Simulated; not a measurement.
# Formation energy of Mg_i in MgH₂

A Mg interstitial, placed in a void with 4 neighbours (Mg_i) in MgH₂ (P4₂/mnm), in a supercell of 72 atoms. The total energies were computed with r²SCAN, at geometries from PBEsol. Formation energies are given with chemical potentials of the pure elements. For Mg this is the Mg-rich limit, where the defect costs the least; under H-rich conditions every energy is 0.79 eV higher. The solid line is the lowest formation energy, dotted lines continue each charge state, and the slope is the charge.

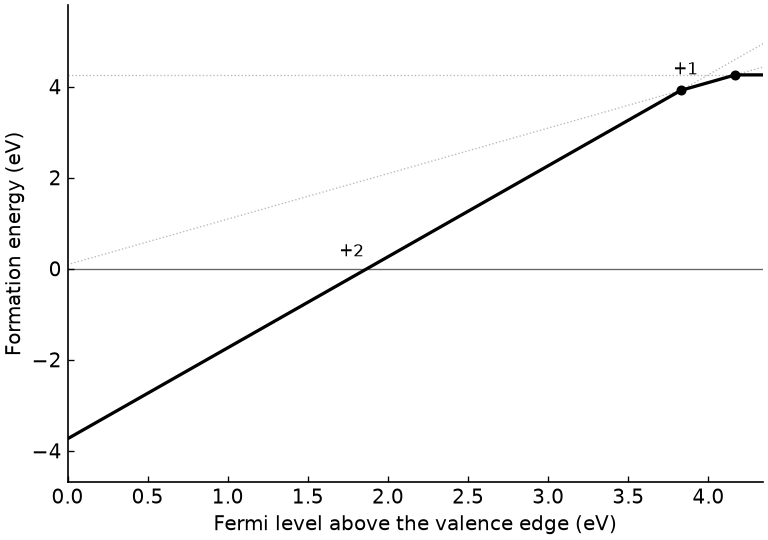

As the Fermi level rises through the gap, the lowest state goes +2 → +1 → 0. The transition levels are ε(+2/+1) = 3.83 eV and ε(+1/0) = 4.17 eV above the valence edge. ε(+1/0) lies so close to a band edge that a cell of 72 atoms can't tell it from a shallow level. The formation energy is negative below about 1.9 eV; the crystal would take up the defect until the Fermi level leaves that range.

Charge states from +2 to −1 were run. In charge state −1 carriers would sit in a band of the host, so it is left out. Only this site was run; in some charge states another one may be lower. The corrections for finite cell size reach 1.32 eV. The gap is 4.34 eV in r²SCAN, as a rule still less than the measured one.

Wall times in the study that this comes from, which may hold more runs than are used here, all on 4 threads of Intel Xeon 6975P-C (Granite Rapids), shared host:

| run | level | formula | atoms | charge | k-mesh | cutoff | wall time |
| --- | --- | --- | --- | --- | --- | --- | --- |
| SCF | r2SCAN, spin-polarised | Mg25H48 | 73 | -1 | 1×1×1 | 500 eV | 23 s |
| SCF | r2SCAN | Mg25H48 | 73 | 0 | 1×1×1 | 500 eV | 6.7 s |
| SCF | r2SCAN, spin-polarised | Mg25H48 | 73 | +1 | 1×1×1 | 500 eV | 19 s |
| SCF | r2SCAN | Mg25H48 | 73 | +2 | 1×1×1 | 500 eV | 6.2 s |
| SCF | r2SCAN, spin-polarised | Mg25H48 | 73 | 0 | 1×1×1 | 500 eV | 23 s |
| SCF and bands | r2SCAN | MgH2 | 6 | 0 | 2×2×3 | 500 eV | 4.3 s |
| place-levels (post-processing) | r2SCAN | Mg25H48 | 73 | 0 | – | – | 0.22 s |

Each time is that of one step. Some steps read the files of earlier runs, which need not all be listed here.
